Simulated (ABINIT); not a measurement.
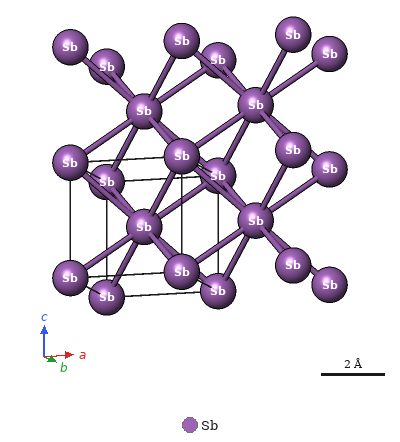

Figure 1. The structure (ball-and-stick view of the cell 2 times as large as that of the calculation, set on its symmetry axes, repeated 2 × 1 × 2, seen at an oblique angle). An atom can appear more than once, as a periodic image. Near neighbours in the periodic cell (some may lie outside the picture): Sb has 8 Sb at 3.24 Å.

**Band-structure run, with input and output: Sb (part 1 of 3)**

Sb (Im-3m, 1 atom in the cell), computed with Kohn-Sham DFT of a periodic cell, PBEsol, PseudoDojo NC SR PBEsol v0.4.1 standard, no spin polarisation (ABINIT 10.8.3).

The structure derives from a Materials Project entry.

**Input file**
```
# Datasets: ground state, then fixed potential
ndtset 2

# Pseudopotentials
pp_dirpath "./"
pseudos "Sb.upf"

# Structure
acell 3*1.0
rprim
    -3.5363217609     3.5363217609     3.5363217609
     3.5363217609    -3.5363217609     3.5363217609
     3.5363217609     3.5363217609    -3.5363217609
ntypat 1
znucl 51
natom 1
typat 1
xred
     0.0000000000     0.0000000000     0.0000000000

# Plane-wave basis
ecut 1088.455450 eV

# Exchange and correlation
ixc -116133

# Bands and occupations
occopt 3
tsmear 0.05 eV

# SCF cycle
nstep 100

# Output
iomode 3
prtwf 0
prteig 0
prtebands 0
enunit 1
prtden1 1
prtvha1 1
prtvclmb1 1
prtpot1 1
prtelf1 1

# Dataset 1
kptopt1 1
ngkpt1 10 10 10
nshiftk1 1
shiftk1 0.0 0.0 0.0
nband1 12
tolvrs1 1.0e-10

# Dataset 2: bands along G-H-N-G-P-H
iscf2 -2
getden2 1
nband2 18
nbdbuf2 4
tolwfr2 1.0e-11
kptopt2 -5
ndivsm2 5
prteig2 1
prtvol2 -3
kptbounds2
     0.0000000000     0.0000000000     0.0000000000
     0.5000000000    -0.5000000000     0.5000000000
     0.0000000000     0.0000000000     0.5000000000
     0.0000000000     0.0000000000     0.0000000000
     0.2500000000     0.2500000000     0.2500000000
     0.5000000000    -0.5000000000     0.5000000000
```

Run on 1 thread of Arm Neoverse V2, 24 GiB of memory available, shared host.

Launch command:
```bash
abinit run.abi > log 2>&1
```

**The program's output**
```
.Version 10.8.3 of ABINIT
 DATASET    1 : space group Im -3 m (#229); Bravais cI (body-center cubic)
================================================================================
 Values of the parameters that define the memory need for DATASET  1.
     intxc =       0    ionmov =       0      iscf =       7    lmnmax =       6
     lnmax =       6     mgfft =      36  mpssoang =       3    mqgrid =    3001
     natom =       1  nloc_mem =       1    nspden =       1   nspinor =       1
    nsppol =       1      nsym =      48    n1xccc =    2501    ntypat =       1
    occopt =       3   xclevel =       2
       mpw =        2155          nfft =       46656          nkpt =          47
================================================================================
================================================================================

 DATASET    2 : space group Im -3 m (#229); Bravais cI (body-center cubic)
================================================================================
 Values of the parameters that define the memory need for DATASET  2.
     intxc =       0    ionmov =       0      iscf =      -2    lmnmax =       6
     lnmax =       6     mgfft =      36  mpssoang =       3    mqgrid =    3001
     natom =       1  nloc_mem =       1    nspden =       1   nspinor =       1
    nsppol =       1      nsym =      48    n1xccc =    2501    ntypat =       1
    occopt =       3   xclevel =       2
       mpw =        2214          nfft =       46656          nkpt =          30
================================================================================
================================================================================

--------------------------------------------------------------------------------
------------- Echo of variables that govern the present computation ------------
--------------------------------------------------------------------------------
 -outvars: echo values of preprocessed input variables --------
            acell      1.0000000000E+00  1.0000000000E+00  1.0000000000E+00 Bohr
              amu      1.21753000E+02
             ecut      4.00000000E+01 Hartree
           enunit           1
           getden1          0
           getden2          1
             iscf1          7
             iscf2         -2
              ixc     -116133
           jdtset        1    2
           kptopt1          1
           kptopt2         -5
         kptrlatt       10    0    0      0   10    0      0    0   10
          kptrlen1     6.12508896E+01
          kptrlen2     3.00000000E+01
            natom           1
            nband1         12
            nband2         18
           nbdbuf1          0
           nbdbuf2          4
           ndtset           2
           ndivsm1          0
           ndivsm2          5
            ngfft          36      36      36
             nkpt1         47
             nkpt2         30
            nstep         100
             nsym          48
           ntypat           1
           occopt           3
        prtebands           0
           prteig1          0
           prteig2          1
           prtelf1          1
           prtelf2          0
           prtpot1          1
           prtpot2          0
         prtvclmb1          1
         prtvclmb2          0
           prtvha1          1
           prtvha2          0
           prtvol1          0
           prtvol2         -3
            prtwf           0
            rprim     -3.5363217609E+00  3.5363217609E+00  3.5363217609E+00
                       3.5363217609E+00 -3.5363217609E+00  3.5363217609E+00
                       3.5363217609E+00  3.5363217609E+00 -3.5363217609E+00
           shiftk1     0.00000000E+00  0.00000000E+00  0.00000000E+00
           shiftk2     5.00000000E-01  5.00000000E-01  5.00000000E-01
          spgroup         229
           tolvrs1     1.00000000E-10
           tolvrs2     0.00000000E+00
           tolwfr1     0.00000000E+00
           tolwfr2     1.00000000E-11
           tsmear      1.83746611E-03 Hartree
            typat      1
            znucl       51.00000

================================================================================

 chkinp: Checking input parameters for consistency, jdtset=   1.

 chkinp: Checking input parameters for consistency, jdtset=   2.

================================================================================
== DATASET  1 ==================================================================

--- !DatasetInfo
iteration_state: {dtset: 1, }
dimensions: {natom: 1, nkpt: 47, mband: 12, nsppol: 1, nspinor: 1, nspden: 1, mpw: 2155, }
cutoff_energies: {ecut:  40.0, pawecutdg:  -1.0, }
electrons: {nelect:   1.50000000E+01, charge:   0.00000000E+00, occopt:   3.00000000E+00, tsmear:   1.83746611E-03, }
meta: {optdriver: 0, ionmov: 0, optcell: 0, iscf: 7, paral_kgb: 0, }
...

 Real(R)+Recip(G) space primitive vectors, cartesian coordinates (Bohr,Bohr^-1):
 R(1)= -3.5363218  3.5363218  3.5363218  G(1)=  0.0000000  0.1413898  0.1413898
 R(2)=  3.5363218 -3.5363218  3.5363218  G(2)=  0.1413898  0.0000000  0.1413898
 R(3)=  3.5363218  3.5363218 -3.5363218  G(3)=  0.1413898  0.1413898  0.0000000
 Unit cell volume ucvol=  1.7689490E+02 bohr^3
 Angles (23,13,12)=  1.09471221E+02  1.09471221E+02  1.09471221E+02 degrees

 getcut: wavevector=  0.0000  0.0000  0.0000  ngfft=  36  36  36
         ecut(hartree)=     40.000   => boxcut(ratio)=   2.06441

--- Pseudopotential description ------------------------------------------------
- pspini: atom type   1  psp file is ./Sb.upf
12 -116133 2 -1 1434                          pspcod,pspxc,lmax,lloc,mmax
     nproj     2     2     2

   3.95346149E+02                                ecore*ucvol(ha*bohr**3)
--------------------------------------------------------------------------------

================================================================================

--- !BeginCycle
iteration_state: {dtset: 1, }
solver: {iscf: 7, nstep: 100, nline: 4, wfoptalg: 0, }
tolerances: {tolvrs: 1.00E-10, }
...

     iter   Etot(hartree)      deltaE(h)  residm     vres2
 ETOT  1  -90.646450428193    -9.065E+01 7.911E-01 6.714E-01
 ETOT  2  -90.775984298715    -1.295E-01 3.387E-02 5.944E-01
 ETOT  3  -90.776083736382    -9.944E-05 4.239E-03 5.504E-02
 ETOT  4  -90.776092006200    -8.270E-06 1.797E-03 7.887E-04
 ETOT  5  -90.776092181795    -1.756E-07 1.437E-03 9.709E-07
 ETOT  6  -90.776092181909    -1.144E-10 8.656E-03 1.721E-08
 ETOT  7  -90.776092181914    -5.301E-12 1.314E-03 3.272E-10
 ETOT  8  -90.776092181914     0.000E+00 2.492E-03 4.976E-13

 At SCF step    8       vres2   =  4.98E-13 < tolvrs=  1.00E-10 =>converged.

 Compute ELF
--------------------------------------------------------------------------------

 Compute kinetic energy density

 Compute gradient of the electron density
 Electron Localization Function (ELF) [min:0;max:1]
)     Maximum=    4.7292E-01  at reduced coord.    0.5833    0.9722    0.9722
)     Minimum=    1.2899E-06  at reduced coord.    0.0000    0.0000    0.0000
   Integrated=    5.6641E+01

--------------------------------------------------------------------------------
 End of ELF section

 Cartesian components of stress tensor (hartree/bohr^3)
  sigma(1 1)=  7.85603990E-07  sigma(3 2)=  0.00000000E+00
  sigma(2 2)=  7.85603990E-07  sigma(3 1)=  0.00000000E+00
  sigma(3 3)=  7.85603990E-07  sigma(2 1)=  0.00000000E+00

--- !ResultsGS
iteration_state: {dtset: 1, }
comment   : Summary of ground state results
lattice_vectors:
- [ -3.5363218,   3.5363218,   3.5363218, ]
- [  3.5363218,  -3.5363218,   3.5363218, ]
- [  3.5363218,   3.5363218,  -3.5363218, ]
lattice_lengths: [   6.12509,    6.12509,    6.12509, ]
lattice_angles: [109.471, 109.471, 109.471, ] # degrees, (23, 13, 12)
lattice_volume:   1.7689490E+02
convergence: {deltae:  0.000E+00, res2:  4.976E-13, residm:  2.492E-03, diffor: null, }
etotal    :  -9.07760922E+01
entropy   :   0.00000000E+00
fermie    :   3.06142184E-01
cartesian_stress_tensor: # hartree/bohr^3
- [  7.85603990E-07,   0.00000000E+00,   0.00000000E+00, ]
- [  0.00000000E+00,   7.85603990E-07,   0.00000000E+00, ]
- [  0.00000000E+00,   0.00000000E+00,   7.85603990E-07, ]
pressure_GPa:  -2.3113E-02
xred      :
- [  0.0000E+00,   0.0000E+00,   0.0000E+00, Sb]
cartesian_forces: # hartree/bohr
- [ -0.00000000E+00,  -0.00000000E+00,  -0.00000000E+00, ]
force_length_stats: {min:   0.00000000E+00, max:   0.00000000E+00, mean:   0.00000000E+00, }
...

 Integrated electronic density in atomic spheres:
 ------------------------------------------------
 Atom  Sphere_radius  Integrated_density
    1        2.00000         11.17828368
================================================================================

 ----iterations are completed or convergence reached----

 Mean square residual over all n,k,spin=   55.601E-07; max=  24.921E-04
 reduced coordinates (array xred) for    1 atoms
       0.000000000000      0.000000000000      0.000000000000
 rms dE/dt=  0.0000E+00; max dE/dt=  0.0000E+00; dE/dt below (all hartree)
    1       0.000000000000      0.000000000000      0.000000000000

 cartesian coordinates (angstrom) at end:
    1      0.00000000000000     0.00000000000000     0.00000000000000

 cartesian forces (hartree/bohr) at end:
    1     -0.00000000000000    -0.00000000000000    -0.00000000000000
 frms,max,avg= 0.0000000E+00 0.0000000E+00   0.000E+00  0.000E+00  0.000E+00 h/b

 cartesian forces (eV/Angstrom) at end:
    1     -0.00000000000000    -0.00000000000000    -0.00000000000000
 frms,max,avg= 0.0000000E+00 0.0000000E+00   0.000E+00  0.000E+00  0.000E+00 e/A
 length scales=  1.000000000000  1.000000000000  1.000000000000 bohr
              =  0.529177210544  0.529177210544  0.529177210544 angstroms
 Fermi (or HOMO) energy (eV) =   8.33055   Average Vxc (eV)= -11.17578
 Eigenvalues (   eV  ) for nkpt=  47  k points:
 kpt#   1, nband= 12, wtk=  0.00100, kpt=  0.0000  0.0000  0.0000 (reduced coord)
 -20.82812  -20.82812  -20.82812  -20.75108  -20.75108   -4.72785   14.02278   14.02278
  14.02278   19.76982   19.77127   19.84778
 prteigrs : prtvol=0 or 1, do not print more k-points.

--- !EnergyTerms
iteration_state     : {dtset: 1, }
comment             : Components of total free energy in Hartree
kinetic             :  5.32022024628167E+01
hartree             :  1.93691759036928E+01
xc                  : -2.25168409419235E+01
Ewald energy        : -5.78869501633902E+01
psp_core            :  2.23492112643353E+00
local_psp           : -6.59999793821655E+01
non_local_psp       : -1.91782921064287E+01
internal            : -9.07757631009648E+01
'-kT*entropy'       : -3.29080949521788E-04
total_energy        : -9.07760921819143E+01
total_energy_eV     : -2.47014330626285E+03
band_energy         : -7.08274973005725E+00
...

 Cartesian components of stress tensor (hartree/bohr^3)
  sigma(1 1)=  7.85603990E-07  sigma(3 2)=  0.00000000E+00
  sigma(2 2)=  7.85603990E-07  sigma(3 1)=  0.00000000E+00
  sigma(3 3)=  7.85603990E-07  sigma(2 1)=  0.00000000E+00

-Cartesian components of stress tensor (GPa)         [Pressure= -2.3113E-02 GPa]
- sigma(1 1)=  2.31132674E-02  sigma(3 2)=  0.00000000E+00
- sigma(2 2)=  2.31132674E-02  sigma(3 1)=  0.00000000E+00
- sigma(3 3)=  2.31132674E-02  sigma(2 1)=  0.00000000E+00

================================================================================
== DATASET  2 ==================================================================
```

Cost: the PBEsol band structure behind this took 36 s of wall time on one thread of Arm Neoverse V2. The machine was shared, so the time is rough.
